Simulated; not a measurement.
# Geometry relaxation of Ta₁₆S (part 1 of 2)

System: Ta₁₆S (slab, 17 atoms in the cell).
Method: DFT PBE, scalar-relativistic, plane waves, PAW, PAW set soft_1, no spin polarisation.

The structure derives from an entry of the Crystallography Open Database. The input holds or restrains some coordinates. Forces given for the steps count only the free coordinates.

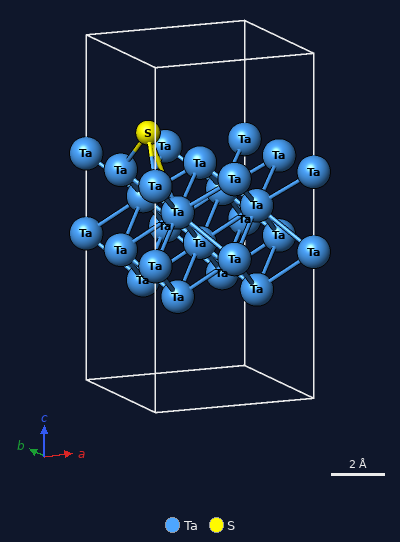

The starting structure (ball-and-stick view of the cell of the calculation, with the vacuum cut short, seen slightly off an axis). An atom can appear more than once, as a periodic image.

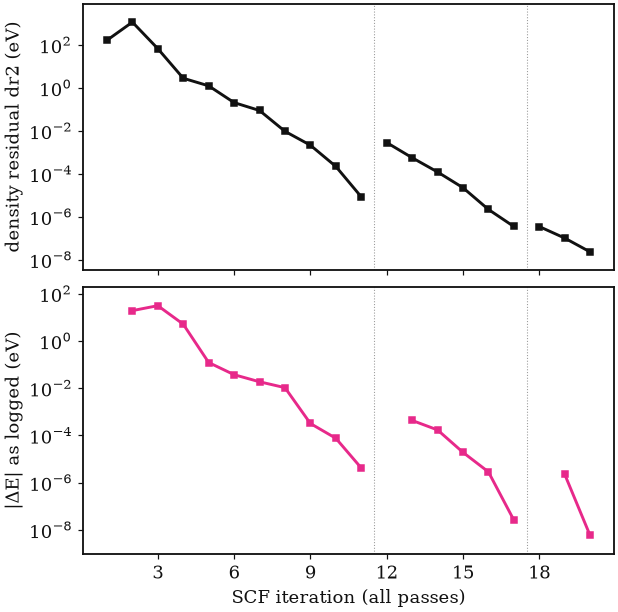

Convergence of the self-consistent field: density residual dr2 and size of the energy change against the SCF iteration. The dotted lines part the SCF passes of the relaxation: geometry steps, rejected trials and re-solves on a re-selected basis. The passes take 11, 6 and 3 iterations.

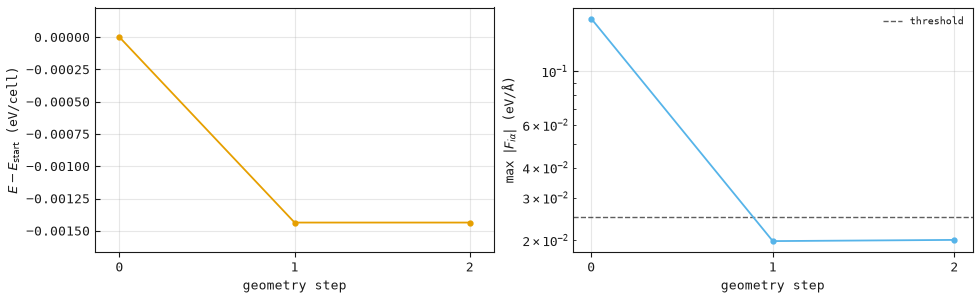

Progress of the restrained relaxation, step by step (the first geometry is step 0 here and step 1 in the log).

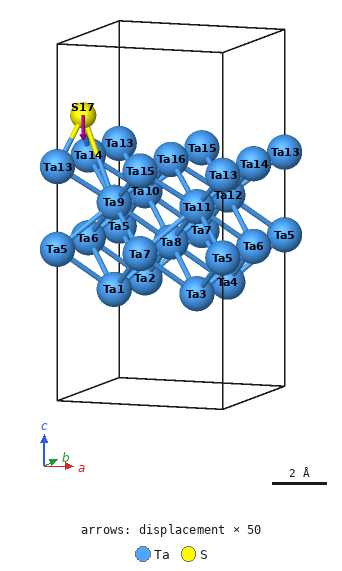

The starting structure with the displacements as pink arrows, magnified 50 times (ball-and-stick view of the cell of the calculation, with the vacuum cut short, seen slightly off an axis). Over 2 geometry steps the energy falls by 1.4 meV per cell of the calculation. The largest force component goes from 0.17 to 0.02 eV/Å. The atom that moves furthest is S17 (0.020 Å). Ta stays in place. The cell doesn't change. Among the contacts that change: Ta9–S17 3.472 → 3.454 Å, Ta13–S17 2.446 → 2.432 Å. (Atoms are counted from 1 in the order of the input.)

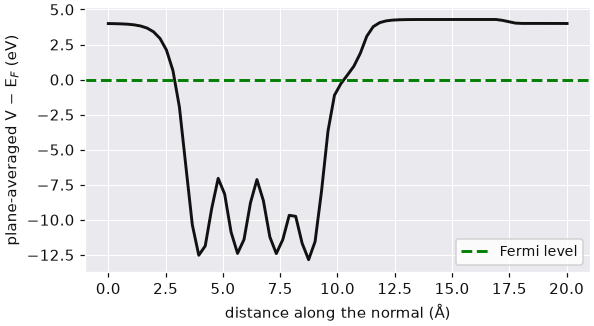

Plane average of the electrostatic potential energy of an electron across the cell, from the Fermi level. The vacuum level lies 4.29 eV above the Fermi level on the upper side and 4.00 eV on the lower.

The input and output of the run follow.

## Input
```yaml
crystal:
  lattice:
    - [6.6379342675, 0.0, 0.0]
    - [0.0, 6.6379342675, 0.0]
    - [0.0, 0.0, 20.2996557315]
  atoms:
    - { symbol: Ta, position: [0.25, 0.25, 0.1970476767] }
    - { symbol: Ta, position: [0.25, 0.75, 0.1970476767] }
    - { symbol: Ta, position: [0.75, 0.25, 0.1970476767] }
    - { symbol: Ta, position: [0.75, 0.75, 0.1970476767] }
    - { symbol: Ta, position: [0.0, 0.0, 0.2787970221] }
    - { symbol: Ta, position: [0.0, 0.5, 0.2787970221] }
    - { symbol: Ta, position: [0.5, 0.0, 0.2787970221] }
    - { symbol: Ta, position: [0.5, 0.5, 0.2787970221] }
    - { symbol: Ta, position: [0.25, 0.25, 0.3599139031] }
    - { symbol: Ta, position: [0.25, 0.75, 0.3599139031] }
    - { symbol: Ta, position: [0.75, 0.25, 0.3599139031] }
    - { symbol: Ta, position: [0.75, 0.75, 0.3599139031] }
    - { symbol: Ta, position: [0.0, 0.0, 0.4334879294] }
    - { symbol: Ta, position: [0.0, 0.5, 0.4334879294] }
    - { symbol: Ta, position: [0.5, 0.0, 0.4334879294] }
    - { symbol: Ta, position: [0.5, 0.5, 0.4334879294] }
    - { symbol: S, position: [0.0625, 0.25, 0.5195931786] }
basis:
  ecutwfc: 420
kpoints:
  mp_grid: { grid: [4, 4, 1] }
hamiltonian:
  xc: pbe
  pseudopotentials: { kind: paw, paw: { folder: soft_1 } }
scf:
  occupations: { method: gaussian, width: 0.1 }
output:
  forces: true
  eigenvalues: true
relax:
  adjacent_minimum: "off"
  f_tol: 0.025
  max_steps: 16
  constraints:
    - { sites: [0, 1, 2, 3, 4, 5, 6, 7, 8, 9, 10, 11, 12, 13, 14, 15] }
    - { sites: [16], fix: xy }
efield:
  axis: 3
  dipole_correction: true
  ramp_width: 0.04
```

Launched with:
```bash
dft run input.yaml --threads 4 --pin off --max-ram 12288MiB --backend cpu --events-out ev --progress --plain --runs-dir out
```

## The program's output
```
Engine: dft, x86_64-unknown-linux-gnu
Pseudopotentials: kind: paw
Pseudopotential: Ta, paw, valence charge 13, recommended cutoff 420 eV (normal), [file]
Pseudopotential: S, paw, valence charge 6, recommended cutoff 420 eV (normal), [file]
Functional definition: PBE
  parameter kappa = 0.804
  parameter beta = 0.06672455060314922
  exchange = pbe_x(kappa = kappa, mu = beta*pi^2/3)
  correlation = pbe_c(beta = beta)
Crystal: 17 atoms, lattice volume = 894.447 Å³
Basis set: ecut = 420 eV, 17475 PW (Γ), exchange–correlation on 90×90×288 points (8 copies of the dense FFT grid, shifted against one another)
Bands: 129, of which v1, the nominal top of the filled ones, is band 107 counted from 1 (106 counted from 0)
Symmetry: 2 space group operations
Space group: Pm (ITA 6), of the structure as read, at distance tolerance 9.6e-5 Å
k-points: 9 of 16 (time reversal used)
Non-local potential: Ta, projectors of the file, l = 0: 3, l = 1: 2, l = 2: 2, l = 3: 1
Non-local potential: S, projectors of the file, l = 0: 2, l = 1: 2, l = 2: 1
PAW form: soft (Blöchl's): semilocal exchange-correlation on the pseudo side does not see the compensation charge
PAW one-centre angular grid: Ta, 590 points (default); XC on 64 Gauss nodes
PAW one-centre angular grid: S, 110 points (default); XC on 64 Gauss nodes
Initial density: superposition of atomic densities (neutral atoms: chi_scale 0, normalization atom)
Initial wavefunctions: pseudopotential atomic-orbital guess
Functional: x = pbe(κ = 0.804, μ = 0.2195149727645171), c = pbe(β = 0.06672455060314922)
SCF iter   1: F=—  HF=-159838.432687 eV  |F-HF|=—  |Δ(HF+E_count)|=         —  Δρ=4.61e-2  dr2=1.67e2  ethr=3.10e-3  p=-0.000 e·Å  D=-5.55e-7 V/Å  ΔV_dip=0.00 eV  dr2_dipole=8.19e0  V_vac-E_F(+/−)=6.80/6.80 eV  ⟨swp⟩=10.7  Hψ=5996  notcnv=0
efield: sawtooth ramp at fractional position 0.8383 (placed from the atoms, in the widest stretch of the axis that holds none; the zero of the levels goes with the place), width 0.0400; the density the first Hamiltonian is built on has a dipole p = -0.000 e·Å; the dipole correction subtracts the counter field D = -5.55e-7 V/Å, which shifts the + side's vacuum level by +0.00 eV against the − side's; the planar-averaged density in the ramp window peaks in size at 2.4e-6 e/Å³
preconditioner: auto → LDOS  [metal: Δε(μ)=0.022 eV  Ē_g=4.490 eV  σ=0.100 eV  W_gap=0.13  n_scr=160 (ndim 8)  ℏωp=11.5 eV  f_vac=0.538  D(μ)=14.69/eV (n_scr^D=74)  β→1.0]
SCF iter   2: F=—  HF=-159857.877620 eV  |F-HF|=—  |Δ(HF+E_count)|=    1.94e1  Δρ=7.87e-2  dr2=1.17e3  ethr=3.10e-3  p=-1.510 e·Å  D=-3.05e-1 V/Å  ΔV_dip=6.20 eV  dr2_dipole=4.81e2  V_vac-E_F(+/−)=4.59/-1.61 eV  ⟨swp⟩=18.0  Hψ=8542  notcnv=0  defer=94  recentre
SCF iter   3: F=—  HF=-159826.465468 eV  |F-HF|=—  |Δ(HF+E_count)|=    3.14e1  Δρ=2.76e-2  dr2=6.80e1  ethr=3.10e-3  p=-0.190 e·Å  D=-3.84e-2 V/Å  ΔV_dip=0.78 eV  dr2_dipole=3.80e0  V_vac-E_F(+/−)=6.14/5.38 eV  ⟨swp⟩=11.6  Hψ=5650  notcnv=0  defer=82
SCF iter   4: F=—  HF=-159821.301893 eV  |F-HF|=—  |Δ(HF+E_count)|=    5.16e0  Δρ=7.92e-3  dr2=2.85e0  ethr=3.10e-3  p=0.093 e·Å  D=1.87e-2 V/Å  ΔV_dip=-0.38 eV  dr2_dipole=4.83e-1  V_vac-E_F(+/−)=4.63/5.00 eV  ⟨swp⟩=8.4  Hψ=2757  notcnv=0  defer=80
SCF iter   5: F=—  HF=-159821.178764 eV  |F-HF|=—  |Δ(HF+E_count)|=   1.23e-1  Δρ=3.12e-3  dr2=1.26e0  ethr=1.33e-3  p=-0.189 e·Å  D=-3.83e-2 V/Å  ΔV_dip=0.78 eV  dr2_dipole=5.04e-1  V_vac-E_F(+/−)=4.46/3.68 eV  ⟨swp⟩=3.3  Hψ=1859  notcnv=0  defer=76
SCF iter   6: F=—  HF=-159821.141234 eV  |F-HF|=—  |Δ(HF+E_count)|=   3.75e-2  Δρ=1.03e-3  dr2=2.09e-1  ethr=5.86e-4  p=-0.294 e·Å  D=-5.94e-2 V/Å  ΔV_dip=1.21 eV  dr2_dipole=1.21e-1  V_vac-E_F(+/−)=4.31/3.11 eV  ⟨swp⟩=2.2  Hψ=1394  notcnv=0  defer=74
SCF iter   7: F=—  HF=-159821.122472 eV  |F-HF|=—  |Δ(HF+E_count)|=   1.88e-2  Δρ=5.52e-4  dr2=8.98e-2  ethr=9.77e-5  p=-0.229 e·Å  D=-4.64e-2 V/Å  ΔV_dip=0.94 eV  dr2_dipole=5.85e-2  V_vac-E_F(+/−)=4.31/3.37 eV  ⟨swp⟩=2.0  Hψ=1385  notcnv=0  defer=74
SCF iter   8: F=—  HF=-159821.111916 eV  |F-HF|=—  |Δ(HF+E_count)|=   1.06e-2  Δρ=2.93e-4  dr2=9.62e-3  ethr=4.19e-5  p=-0.120 e·Å  D=-2.42e-2 V/Å  ΔV_dip=0.49 eV  dr2_dipole=2.60e-3  V_vac-E_F(+/−)=4.31/3.82 eV  ⟨swp⟩=2.4  Hψ=1323  notcnv=0  defer=77
SCF iter   9: F=—  HF=-159821.112238 eV  |F-HF|=—  |Δ(HF+E_count)|=   3.22e-4  Δρ=1.36e-4  dr2=2.17e-3  ethr=4.50e-6  p=-0.077 e·Å  D=-1.56e-2 V/Å  ΔV_dip=0.32 eV  dr2_dipole=3.63e-4  V_vac-E_F(+/−)=4.32/4.00 eV  ⟨swp⟩=3.2  Hψ=1620  notcnv=0  defer=77
SCF iter  10: F=—  HF=-159821.112162 eV  |F-HF|=—  |Δ(HF+E_count)|=   7.62e-5  Δρ=4.63e-5  dr2=2.23e-4  ethr=1.01e-6  p=-0.076 e·Å  D=-1.54e-2 V/Å  ΔV_dip=0.31 eV  dr2_dipole=5.99e-5  V_vac-E_F(+/−)=4.32/4.00 eV  ⟨swp⟩=2.0  Hψ=1497  notcnv=0  defer=77
SCF iter  11: F=-159821.112151 eV  HF=-159821.112158 eV  |F-HF|=6.51e-6  |Δ(HF+E_count)|=   4.21e-6  Δρ=1.52e-5  dr2=8.57e-6  ethr=7.30e-9  p=-0.075 e·Å  D=-1.53e-2 V/Å  ΔV_dip=0.31 eV  dr2_dipole=8.26e-7  V_vac-E_F(+/−)=4.32/4.01 eV  ⟨swp⟩=20.9  Hψ=7606  notcnv=0
SCF 1 converged in 11 iterations: F = -159821.112151 eV  dr2 = 8.57e-6
  greatest PAW one-centre occupation: 0.999 electrons in one spin orbital (limit 2), on the Ta atom at site 7 (counted from 0), in its partial waves of l = 0
relax step   1: F+E_penalty+E_count = -159821.11215113 eV  Δ(F+E_penalty+E_count) = +0.000e0 eV  max|allowed force component| = 1.655e-1 eV/Å  Δτ_max = 0.0000 Å  (11 SCF iters, dr2 threshold 1.56e-5 eV, accepted)
Initial density: handed on by an earlier stage of this run
Initial wavefunctions: those handed on with the density
iter 1 solved again at ethr=1.34e-6 eV; its pass at ethr=3.10e-3 eV (dr2=2.86e-3 eV) is discarded
SCF iter   1: F=—  HF=-159821.114215 eV  |F-HF|=—  |Δ(HF+E_count)|=         —  Δρ=3.39e-4  dr2=2.89e-3  ethr=1.34e-6  p=-0.075 e·Å  D=-1.53e-2 V/Å  ΔV_dip=0.31 eV  dr2_dipole=4.35e-4  V_vac-E_F(+/−)=4.31/4.00 eV  ⟨swp⟩=2.7  Hψ=3198  notcnv=0  defer=8
efield: sawtooth ramp at fractional position 0.8383 (handed on by an earlier solve), width 0.0400; the density the first Hamiltonian is built on has a dipole p = -0.075 e·Å; the dipole correction subtracts the counter field D = -1.53e-2 V/Å, which shifts the + side's vacuum level by +0.31 eV against the − side's; the planar-averaged density in the ramp window peaks in size at 1.0e-5 e/Å³
preconditioner: auto → LDOS  [metal: Δε(μ)=0.011 eV  Ē_g=3.600 eV  σ=0.100 eV  W_gap=0.06  n_scr=160 (ndim 8)  ℏωp=11.5 eV  f_vac=0.545  D(μ)=20.57/eV (n_scr^D=112)  β→1.0]
SCF iter   2: F=—  HF=-159821.113781 eV  |F-HF|=—  |Δ(HF+E_count)|=   4.34e-4  Δρ=1.74e-4  dr2=5.68e-4  ethr=1.34e-6  p=-0.069 e·Å  D=-1.40e-2 V/Å  ΔV_dip=0.28 eV  dr2_dipole=2.33e-5  V_vac-E_F(+/−)=4.29/4.00 eV  ⟨swp⟩=2.9  Hψ=1535  notcnv=0  defer=8
SCF iter   3: F=—  HF=-159821.113609 eV  |F-HF|=—  |Δ(HF+E_count)|=   1.72e-4  Δρ=7.14e-5  dr2=1.23e-4  ethr=2.66e-7  p=-0.070 e·Å  D=-1.41e-2 V/Å  ΔV_dip=0.29 eV  dr2_dipole=7.78e-6  V_vac-E_F(+/−)=4.29/4.00 eV  ⟨swp⟩=3.0  Hψ=2044  notcnv=0  defer=8
SCF iter   4: F=—  HF=-159821.113590 eV  |F-HF|=—  |Δ(HF+E_count)|=   1.93e-5  Δρ=2.67e-5  dr2=2.28e-5  ethr=5.74e-8  p=-0.069 e·Å  D=-1.39e-2 V/Å  ΔV_dip=0.28 eV  dr2_dipole=1.65e-7  V_vac-E_F(+/−)=4.29/4.00 eV  ⟨swp⟩=2.1  Hψ=1540  notcnv=0  defer=8
SCF iter   5: F=—  HF=-159821.113587 eV  |F-HF|=—  |Δ(HF+E_count)|=   2.88e-6  Δρ=8.74e-6  dr2=2.22e-6  ethr=1.07e-8  p=-0.068 e·Å  D=-1.38e-2 V/Å  ΔV_dip=0.28 eV  dr2_dipole=2.38e-10  V_vac-E_F(+/−)=4.29/4.00 eV  ⟨swp⟩=2.2  Hψ=1541  notcnv=0  defer=8
SCF iter   6: F=-159821.113587 eV  HF=-159821.113587 eV  |F-HF|=2.92e-7  |Δ(HF+E_count)|=   2.63e-8  Δρ=2.80e-6  dr2=3.56e-7  ethr=8.00e-10  p=-0.068 e·Å  D=-1.38e-2 V/Å  ΔV_dip=0.28 eV  dr2_dipole=2.44e-8  V_vac-E_F(+/−)=4.29/4.00 eV  ⟨swp⟩=12.3  Hψ=4752  notcnv=0
SCF 2 converged in 6 iterations: F = -159821.113587 eV  dr2 = 3.56e-7
relax step   2: F+E_penalty+E_count = -159821.11358661 eV  Δ(F+E_penalty+E_count) = -1.435e-3 eV  max|allowed force component| = 1.986e-2 eV/Å  Δτ_max = 0.0195 Å  (6 SCF iters, dr2 threshold 1.71e-6 eV, accepted)
iter 1 solved again at ethr=1.65e-10 eV; its pass at ethr=3.10e-3 eV (dr2=3.53e-7 eV) is discarded
SCF iter   1: F=—  HF=-159821.113589 eV  |F-HF|=—  |Δ(HF+E_count)|=         —  Δρ=2.81e-6  dr2=3.54e-7  ethr=1.65e-10  p=-0.068 e·Å  D=-1.38e-2 V/Å  ΔV_dip=0.28 eV  dr2_dipole=2.41e-8  V_vac-E_F(+/−)=4.29/4.00 eV  ⟨swp⟩=1.2  Hψ=2756  notcnv=0
efield: sawtooth ramp at fractional position 0.8383 (handed on by an earlier solve), width 0.0400; the density the first Hamiltonian is built on has a dipole p = -0.068 e·Å; the dipole correction subtracts the counter field D = -1.38e-2 V/Å, which shifts the + side's vacuum level by +0.28 eV against the − side's; the planar-averaged density in the ramp window peaks in size at 9.6e-6 e/Å³
preconditioner: auto → LDOS  [metal: Δε(μ)=0.006 eV  Ē_g=3.600 eV  σ=0.100 eV  W_gap=0.04  n_scr=160 (ndim 8)  ℏωp=11.5 eV  f_vac=0.545  D(μ)=20.55/eV (n_scr^D=112)  β→1.0]
SCF iter   2: F=—  HF=-159821.113587 eV  |F-HF|=—  |Δ(HF+E_count)|=   2.28e-6  Δρ=2.08e-6  dr2=1.03e-7  ethr=1.65e-10  p=-0.068 e·Å  D=-1.38e-2 V/Å  ΔV_dip=0.28 eV  dr2_dipole=5.44e-10  V_vac-E_F(+/−)=4.29/4.00 eV  ⟨swp⟩=2.0  Hψ=1625  notcnv=0
SCF iter   3: F=-159821.113587 eV  HF=-159821.113587 eV  |F-HF|=1.99e-8  |Δ(HF+E_count)|=   5.82e-9  Δρ=7.27e-7  dr2=2.33e-8  ethr=4.67e-11  p=-0.068 e·Å  D=-1.38e-2 V/Å  ΔV_dip=0.28 eV  dr2_dipole=1.27e-9  V_vac-E_F(+/−)=4.29/4.00 eV  ⟨swp⟩=4.2  Hψ=3509  notcnv=0
SCF 3 converged in 3 iterations: F = -159821.113587 eV  dr2 = 2.33e-8
relax step   3: F+E_penalty+E_count = -159821.11358690 eV  Δ(F+E_penalty+E_count) = -2.928e-7 eV  max|allowed force component| = 2.009e-2 eV/Å  Δτ_max = 0.0000 Å  (3 SCF iters, accepted)
SCF converged after 3 iterations
Free energy (F): -159821.113587 eV
Harris-Foulkes:  -159821.113587 eV  (|F-HF|=1.99e-8)
Internal energy: -159821.010815 eV  (E = F + TS)
E sigma→0 (E₀):  -159821.062201 eV
Entropy (-TS):   -0.102772 eV (-6.045 meV/atom)
Fermi energy:    3.725157 eV
Dipole field:    D = -0.013832 V/Å  (p = -0.068371 e·Å, saw-weighted, corrected)
Work function:   Φ+ = 4.2855 eV   Φ− = 4.0047 eV
Levels:          The Fermi level and band energies are counted from a zero that moves with the ramp; work functions are not
```

Time and hardware: the PBE relaxation behind this (17 atoms in its input) took 69 s of wall time on 4 threads of Intel Xeon Platinum 8259CL (Skylake/Cascade Lake), with a peak memory of 2.7 GiB. The host was shared, and the program was a development build.
